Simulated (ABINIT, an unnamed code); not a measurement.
# RbCl (Pm-3m): response to strain, field and displacements, part 2 of 3

Aim: elastic and dielectric response of RbCl (Pm-3m).

ABINIT 10.8.3; DFT LDA, scalar-relativistic, plane waves, PseudoDojo norm-conserving pseudopotentials.

So far. Step 5 (Zone-centre response): The acoustic modes at Γ come out as far as 0.5 cm⁻¹ from zero, where they should vanish, a small numerical error; the Born charges miss their sum rule by 0.0011 e, which is good. The relaxed cell has a = 3.785 Å (conventional setting).

## 6. Zone-centre analysis

anaddb reads the merged derivatives, imposes the acoustic sum rule and charge neutrality, and adds the LO-TO term along chosen directions. Relaxed-ion constants follow from the clamped ones, the internal strain and the force constants.

Contents of anaddb.abi:

```
ddb_filepath "gamma_DDB"
output_file "anaddb.abo"
outdata_prefix "anaddb"
asr 1
chneut 1
enunit 2
eivec 1
nph1l 1
qph1l 0.0 0.0 0.0 1.0
dieflag 3
nph2l 3
qph2l 
    1.0 0.0 0.0 0.0
    0.0 0.0 1.0 0.0
    1.0 1.0 1.0 0.0
elaflag 3
instrflag 1
```

Contents of mrgddb.in:

```
gamma_DDB
merged
2
dfpt_gammao_DS2_DDB
gso_DDB
```

Run with:

```sh
$ mrgddb < mrgddb.in > mrgddb.log
$ OMP_NUM_THREADS=1 anaddb anaddb.abi > anaddb.log
```

anaddb.abo, the main output file:

```text
[banners, grids, parts of the stress and lines that vanish by symmetry left out]
-outvars_anaddb: echo values of input variables ----------------------

 Flags :
[...]
Dielectric Tensor and Effective Charges
[...]
Effective charge tensors after
[...]
Phonon wavevector (reduced coordinates) :  0.00000  0.00000  0.00000
 Phonon energies in Hartree :
[...]
Phonon energies in meV     :
-  0.000000E+00  0.000000E+00  0.000000E+00  1.489136E+01  1.489136E+01
-  1.489136E+01
 Phonon frequencies in cm-1    :
-  0.000000E+00  0.000000E+00  0.000000E+00  1.201070E+02  1.201070E+02
-  1.201070E+02
 Phonon frequencies in Thz     :
-  0.000000E+00  0.000000E+00  0.000000E+00  3.600716E+00  3.600716E+00
-  3.600716E+00
 Phonon energies in Kelvin  :
-  0.000000E+00  0.000000E+00  0.000000E+00  1.728071E+02  1.728071E+02
-  1.728071E+02
[...]
-  1  0.00000000E+00  0.00000000E+00  2.12995258E-03
-     0.00000000E+00  0.00000000E+00  0.00000000E+00
-  2  0.00000000E+00  0.00000000E+00  2.12995338E-03
-     0.00000000E+00  0.00000000E+00  0.00000000E+00
[...]
-  1  0.00000000E+00  2.12995258E-03  0.00000000E+00
-     0.00000000E+00  0.00000000E+00  0.00000000E+00
-  2  0.00000000E+00  2.12995338E-03  0.00000000E+00
-     0.00000000E+00  0.00000000E+00  0.00000000E+00
[...]
-  1  2.12995258E-03  0.00000000E+00  0.00000000E+00
-     0.00000000E+00  0.00000000E+00  0.00000000E+00
-  2  2.12995338E-03  0.00000000E+00  0.00000000E+00
-     0.00000000E+00  0.00000000E+00  0.00000000E+00
[...]
-  1  0.00000000E+00  0.00000000E+00 -1.37180851E-03
-     0.00000000E+00  0.00000000E+00  0.00000000E+00
-  2  0.00000000E+00  0.00000000E+00  3.30709399E-03
-     0.00000000E+00  0.00000000E+00  0.00000000E+00
[...]
-  1  0.00000000E+00  1.37180851E-03  0.00000000E+00
-     0.00000000E+00  0.00000000E+00  0.00000000E+00
-  2  0.00000000E+00 -3.30709399E-03  0.00000000E+00
-     0.00000000E+00  0.00000000E+00  0.00000000E+00
[...]
-  1  1.37180851E-03  0.00000000E+00  0.00000000E+00
-     0.00000000E+00  0.00000000E+00  0.00000000E+00
-  2 -3.30709399E-03  0.00000000E+00  0.00000000E+00
-     0.00000000E+00  0.00000000E+00  0.00000000E+00
[...]
-     1          0.000000    -0.000000    -0.000000     0.000000
-     2         -0.000000    -0.000000     0.000000     0.000000
-     3         -0.000000     0.000000    -0.000000     0.000000
-     4          0.000000     0.000009    -1.612227     1.612227
-     5          0.000001     1.612227     0.000009     1.612227
-     6          1.612227    -0.000001    -0.000000     1.612227
[...]
-   1     Real    0.0000E+00  0.0000E+00  0.0000E+00  0.0000E+00  0.0000E+00  0.0000E+00  0.0000E+00
[...]
-   2     Real    0.0000E+00  0.0000E+00  0.0000E+00  0.0000E+00  0.0000E+00  0.0000E+00  0.0000E+00
[...]
-   3     Real    0.0000E+00  0.0000E+00  0.0000E+00  0.0000E+00  0.0000E+00  0.0000E+00  0.0000E+00
[...]
-   4     Real    0.0000E+00  0.0000E+00  3.3319E-05  0.0000E+00  0.0000E+00 -1.8865E-10  3.3319E-05
[...]
-   5     Real    0.0000E+00  3.3319E-05  0.0000E+00  1.1354E-11  0.0000E+00  1.8865E-10  3.3319E-05
[...]
-   6     Real    3.3319E-05  0.0000E+00  0.0000E+00 -1.1354E-11  0.0000E+00  0.0000E+00  3.3319E-05
[...]
Phonon at Gamma, with non-analyticity in the
[...]
Phonon energies in Hartree :
[...]
Phonon energies in meV     :
-  0.000000E+00  0.000000E+00  0.000000E+00  1.489136E+01  1.489136E+01
-  2.266186E+01
 Phonon frequencies in cm-1    :
-  0.000000E+00  0.000000E+00  0.000000E+00  1.201070E+02  1.201070E+02
-  1.827802E+02
 Phonon frequencies in Thz     :
-  0.000000E+00  0.000000E+00  0.000000E+00  3.600716E+00  3.600716E+00
-  5.479613E+00
 Phonon energies in Kelvin  :
-  0.000000E+00  0.000000E+00  0.000000E+00  1.728071E+02  1.728071E+02
-  2.629800E+02
[...]
-  1  0.00000000E+00  0.00000000E+00  2.12995258E-03
-     0.00000000E+00  0.00000000E+00  0.00000000E+00
-  2  0.00000000E+00  0.00000000E+00  2.12995338E-03
-     0.00000000E+00  0.00000000E+00  0.00000000E+00
[...]
Phonon at Gamma, with non-analyticity in the
[...]
Phonon energies in Hartree :
[...]
Phonon energies in meV     :
-  0.000000E+00  0.000000E+00  0.000000E+00  1.489136E+01  1.489136E+01
-  2.266186E+01
 Phonon frequencies in cm-1    :
-  0.000000E+00  0.000000E+00  0.000000E+00  1.201070E+02  1.201070E+02
-  1.827802E+02
 Phonon frequencies in Thz     :
-  0.000000E+00  0.000000E+00  0.000000E+00  3.600716E+00  3.600716E+00
-  5.479613E+00
 Phonon energies in Kelvin  :
-  0.000000E+00  0.000000E+00  0.000000E+00  1.728071E+02  1.728071E+02
-  2.629800E+02
[...]
Phonon at Gamma, with non-analyticity in the
[...]
Phonon energies in Hartree :
[...]
Phonon energies in meV     :
-  0.000000E+00  0.000000E+00  0.000000E+00  1.489136E+01  1.489136E+01
-  2.266186E+01
 Phonon frequencies in cm-1    :
-  0.000000E+00  0.000000E+00  0.000000E+00  1.201070E+02  1.201070E+02
-  1.827802E+02
 Phonon frequencies in Thz     :
-  0.000000E+00  0.000000E+00  0.000000E+00  3.600716E+00  3.600716E+00
-  5.479613E+00
 Phonon energies in Kelvin  :
-  0.000000E+00  0.000000E+00  0.000000E+00  1.728071E+02  1.728071E+02
-  2.629800E+02
[...]
-  1  6.55079225E-07 -2.12995161E-03 -1.96589853E-06
-     0.00000000E+00  0.00000000E+00  0.00000000E+00
-  2  6.55232430E-07 -2.12995227E-03 -1.96574632E-06
-     0.00000000E+00  0.00000000E+00  0.00000000E+00
[...]
-  1  2.12995246E-03  6.54717079E-07  4.89878160E-07
-     0.00000000E+00  0.00000000E+00  0.00000000E+00
-  2  2.12995312E-03  6.54564382E-07  4.89725401E-07
-     0.00000000E+00  0.00000000E+00  0.00000000E+00
[...]
-  1  1.51208921E-04  8.85530907E-04 -1.03673983E-03
-     0.00000000E+00  0.00000000E+00  0.00000000E+00
-  2 -3.64527635E-04 -2.13479791E-03  2.49932554E-03
-     0.00000000E+00  0.00000000E+00  0.00000000E+00
[...]
-  1  1.10982353E-03 -6.85862530E-04 -4.23960997E-04
-     0.00000000E+00  0.00000000E+00  0.00000000E+00
-  2 -2.67551242E-03  1.65344640E-03  1.02206602E-03
-     0.00000000E+00  0.00000000E+00  0.00000000E+00
[...]
Direction                     Dielectric constant
[...]
Elastic Tensor (clamped ion) (unit:10^2GP):
[...]
Elastic Tensor (relaxed ion) (unit:10^2GP):
[...]
0.0000000  -0.0000000   0.0000000   0.0000000   7.4257639  -0.0000000
  -0.0000000  -0.0000000   0.0000000  -0.0000000  -0.0000000   7.4257620
-
```

Numbers from this step:

- mean static dielectric constant: 6.722
- highest mode moved by the LO-TO term: 182.8 cm⁻¹

No LO-TO term; unit eigenvectors of the mass-weighted matrix, from anaddb's displacements. The modes at Γ (shares of kinetic energy by element, %):

```
mode  frequency (cm⁻¹)  symmetry  Rb %  Cl %
   1               0.0  acoustic    71    29
   2               0.0  acoustic    71    29
   3               0.0  acoustic    71    29
   4             120.1       T1u    29    71
   5             120.1       T1u    29    71
   6             120.1       T1u    29    71
```

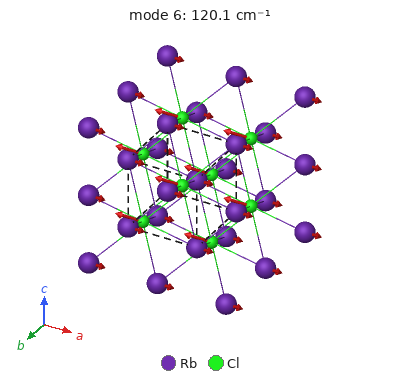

Displacement patterns of mode 6 at Γ; arrows are exaggerated. 2×2×2 cells are drawn. Some periodic images of atoms are drawn too.

Trace of the oscillator strength, degenerate modes summed. Infrared lines, with heights relative to the strongest:

```
position (cm⁻¹)  lines merged  IR intensity, relative
            120             3                     100
```

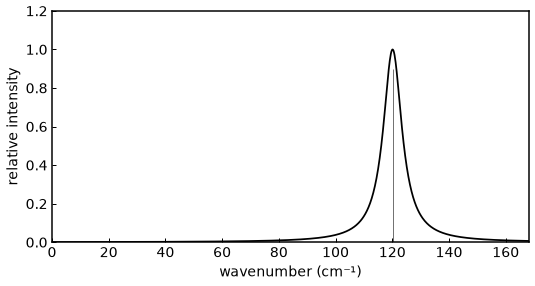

The infrared spectrum, broadened with Lorentzians of width 8 cm⁻¹; bars mark the lines.

Static dielectric tensor (ions relaxed, fixed cell):

```
6.72 0.00 0.00
0.00 6.72 0.00
0.00 0.00 6.72
```

C, clamped ions (GPa):

```
52.86 14.18 14.18  0.00  0.00  0.00
14.18 52.86 14.18  0.00  0.00  0.00
14.18 14.18 52.86  0.00  0.00  0.00
 0.00  0.00  0.00 13.47  0.00  0.00
 0.00  0.00  0.00  0.00 13.47  0.00
 0.00  0.00  0.00  0.00  0.00 13.47
```

C, relaxed ions (GPa):

```
52.86 14.18 14.18  0.00  0.00  0.00
14.18 52.86 14.18  0.00  0.00  0.00
14.18 14.18 52.86  0.00  0.00  0.00
 0.00  0.00  0.00 13.47  0.00  0.00
 0.00  0.00  0.00  0.00 13.47  0.00
 0.00  0.00  0.00  0.00  0.00 13.47
```

The rule moves no optical mode by more than 0.1 cm⁻¹.

## 7. Sum rules set otherwise (asr 0)

Without the rule the raw error of the acoustic modes shows.

anaddb.abi, as its differences from that of step 6:

```diff
@@ -3,4 +3,4 @@
 outdata_prefix "anaddb"
-asr 1
-chneut 1
+asr 0
+chneut 0
 enunit 2
```

mrgddb.in is that of step 6.

anaddb.abo, the main output file:

```text
[banners, grids, parts of the stress and lines that vanish by symmetry left out]
-outvars_anaddb: echo values of input variables ----------------------

 Flags :
[...]
Dielectric Tensor and Effective Charges
[...]
Effective charge tensors after
[...]
Phonon wavevector (reduced coordinates) :  0.00000  0.00000  0.00000
 Phonon energies in Hartree :
[...]
Phonon energies in meV     :
- -6.515439E-02 -6.515438E-02 -6.515435E-02  1.489104E+01  1.489104E+01
-  1.489104E+01
 Phonon frequencies in cm-1    :
- -5.255056E-01 -5.255055E-01 -5.255053E-01  1.201043E+02  1.201043E+02
-  1.201043E+02
 Phonon frequencies in Thz     :
- -1.575426E-02 -1.575426E-02 -1.575425E-02  3.600636E+00  3.600636E+00
-  3.600636E+00
 Phonon energies in Kelvin  :
- -7.560854E-01 -7.560852E-01 -7.560849E-01  1.728033E+02  1.728033E+02
-  1.728033E+02
[...]
-  1  0.00000000E+00  0.00000000E+00  2.12991473E-03
-     0.00000000E+00  0.00000000E+00  0.00000000E+00
-  2  0.00000000E+00  0.00000000E+00  2.13004462E-03
-     0.00000000E+00  0.00000000E+00  0.00000000E+00
[...]
-  1  0.00000000E+00 -2.12991473E-03  0.00000000E+00
-     0.00000000E+00  0.00000000E+00  0.00000000E+00
-  2  0.00000000E+00 -2.13004462E-03  0.00000000E+00
-     0.00000000E+00  0.00000000E+00  0.00000000E+00
[...]
-  1  2.12991473E-03  0.00000000E+00  0.00000000E+00
-     0.00000000E+00  0.00000000E+00  0.00000000E+00
-  2  2.13004462E-03  0.00000000E+00  0.00000000E+00
-     0.00000000E+00  0.00000000E+00  0.00000000E+00
[...]
-  1  0.00000000E+00  0.00000000E+00  1.37186728E-03
-     0.00000000E+00  0.00000000E+00  0.00000000E+00
-  2  0.00000000E+00  0.00000000E+00 -3.30703523E-03
-     0.00000000E+00  0.00000000E+00  0.00000000E+00
[...]
-  1  0.00000000E+00 -1.37186728E-03  0.00000000E+00
-     0.00000000E+00  0.00000000E+00  0.00000000E+00
-  2  0.00000000E+00  3.30703523E-03  0.00000000E+00
-     0.00000000E+00  0.00000000E+00  0.00000000E+00
[...]
-  1  1.37186728E-03  0.00000000E+00  0.00000000E+00
-     0.00000000E+00  0.00000000E+00  0.00000000E+00
-  2 -3.30703523E-03  0.00000000E+00  0.00000000E+00
-     0.00000000E+00  0.00000000E+00  0.00000000E+00
[...]
-     1          0.000000     0.000000     0.000758     0.000758
-     2          0.000000    -0.000758     0.000000     0.000758
-     3          0.000758     0.000000    -0.000000     0.000758
-     4          0.000000     0.000000     1.611931     1.611931
-     5          0.000000    -1.611931     0.000000     1.611931
-     6          1.611931     0.000000    -0.000000     1.611931
[...]
-   1     Real    0.0000E+00  0.0000E+00  5.2184E-12  0.0000E+00  0.0000E+00  0.0000E+00  5.2184E-12
[...]
-   2     Real    0.0000E+00  5.2184E-12  0.0000E+00  0.0000E+00  0.0000E+00  0.0000E+00  5.2184E-12
[...]
-   3     Real    5.2184E-12  0.0000E+00  0.0000E+00  0.0000E+00  0.0000E+00  0.0000E+00  5.2184E-12
[...]
-   4     Real    0.0000E+00  0.0000E+00  3.3307E-05  0.0000E+00  0.0000E+00  0.0000E+00  3.3307E-05
[...]
-   5     Real    0.0000E+00  3.3307E-05  0.0000E+00 -5.7573E-12  0.0000E+00  0.0000E+00  3.3307E-05
[...]
-   6     Real    3.3307E-05  0.0000E+00  0.0000E+00  5.7573E-12  0.0000E+00  0.0000E+00  3.3307E-05
[...]
Phonon at Gamma, with non-analyticity in the
[...]
Phonon energies in Hartree :
[...]
Phonon energies in meV     :
- -6.515439E-02 -6.515438E-02 -6.500271E-02  1.489104E+01  1.489104E+01
-  2.265917E+01
 Phonon frequencies in cm-1    :
- -5.255056E-01 -5.255055E-01 -5.242822E-01  1.201043E+02  1.201043E+02
-  1.827585E+02
 Phonon frequencies in Thz     :
- -1.575426E-02 -1.575426E-02 -1.571758E-02  3.600636E+00  3.600636E+00
-  5.478962E+00
 Phonon energies in Kelvin  :
- -7.560854E-01 -7.560852E-01 -7.543251E-01  1.728033E+02  1.728033E+02
-  2.629487E+02
[...]
-  1  0.00000000E+00  0.00000000E+00  2.12991473E-03
-     0.00000000E+00  0.00000000E+00  0.00000000E+00
-  2  0.00000000E+00  0.00000000E+00  2.13004462E-03
-     0.00000000E+00  0.00000000E+00  0.00000000E+00
[...]
Phonon at Gamma, with non-analyticity in the
[...]
Phonon energies in Hartree :
[...]
Phonon energies in meV     :
- -6.515438E-02 -6.515435E-02 -6.500275E-02  1.489104E+01  1.489104E+01
-  2.265917E+01
 Phonon frequencies in cm-1    :
- -5.255055E-01 -5.255053E-01 -5.242825E-01  1.201043E+02  1.201043E+02
-  1.827585E+02
 Phonon frequencies in Thz     :
- -1.575426E-02 -1.575425E-02 -1.571759E-02  3.600636E+00  3.600636E+00
-  5.478962E+00
 Phonon energies in Kelvin  :
- -7.560852E-01 -7.560849E-01 -7.543256E-01  1.728033E+02  1.728033E+02
-  2.629487E+02
[...]
Phonon at Gamma, with non-analyticity in the
[...]
Phonon energies in Hartree :
[...]
Phonon energies in meV     :
- -6.515439E-02 -6.515436E-02 -6.500273E-02  1.489104E+01  1.489104E+01
-  2.265917E+01
 Phonon frequencies in cm-1    :
- -5.255056E-01 -5.255054E-01 -5.242824E-01  1.201043E+02  1.201043E+02
-  1.827585E+02
 Phonon frequencies in Thz     :
- -1.575426E-02 -1.575426E-02 -1.571759E-02  3.600636E+00  3.600636E+00
-  5.478962E+00
 Phonon energies in Kelvin  :
- -7.560853E-01 -7.560850E-01 -7.543254E-01  1.728033E+02  1.728033E+02
-  2.629487E+02
[...]
-  1  1.72615597E-03 -1.04551669E-03 -6.81041230E-04
-     0.00000000E+00  0.00000000E+00  0.00000000E+00
-  2  1.72626118E-03 -1.04558052E-03 -6.81082830E-04
-     0.00000000E+00  0.00000000E+00  0.00000000E+00
[...]
-  1  1.22972554E-03  1.22947243E-03  1.22938810E-03
-     0.00000000E+00  0.00000000E+00  0.00000000E+00
-  2  1.23040801E-03  1.23015489E-03  1.23007055E-03
-     0.00000000E+00  0.00000000E+00  0.00000000E+00
[...]
-  1  1.51251177E-04  8.85546729E-04 -1.03679791E-03
-     0.00000000E+00  0.00000000E+00  0.00000000E+00
-  2 -3.64607408E-04 -2.13470667E-03  2.49931408E-03
-     0.00000000E+00  0.00000000E+00  0.00000000E+00
[...]
-  1  1.10986619E-03 -6.85920458E-04 -4.23945734E-04
-     0.00000000E+00  0.00000000E+00  0.00000000E+00
-  2 -2.67545313E-03  1.65348584E-03  1.02196729E-03
-     0.00000000E+00  0.00000000E+00  0.00000000E+00
[...]
Direction                     Dielectric constant
[...]
Elastic Tensor (clamped ion) (unit:10^2GP):
[...]
Elastic Tensor (relaxed ion) (unit:10^2GP):
[...]
0.0000000  -0.0000000   0.0000000   0.0000000   7.4257639  -0.0000000
  -0.0000000  -0.0000000   0.0000000  -0.0000000  -0.0000000   7.4257620
-
```

This step gave:

* mean static dielectric constant: 6.721

Zone-centre frequencies as printed; negative means imaginary. Modes:

```
mode  frequency (cm⁻¹)
   1             -0.53
   2             -0.53
   3             -0.53
   4             120.1
   5             120.1
   6             120.1
```

(Part 2 of 3 ends here.)

[Host names and launcher messages were left out of these logs when they were recorded.]

[Logs are printed without paths, hosts, clocks, repeated set-up lines and the standing remarks that a program may print on its own settings, such as how far it seeks lower states.]

[Hosts, paths, dates, database ids (printed as entryN), source tags and the programs' standing remarks are cut or masked in the printed files.]
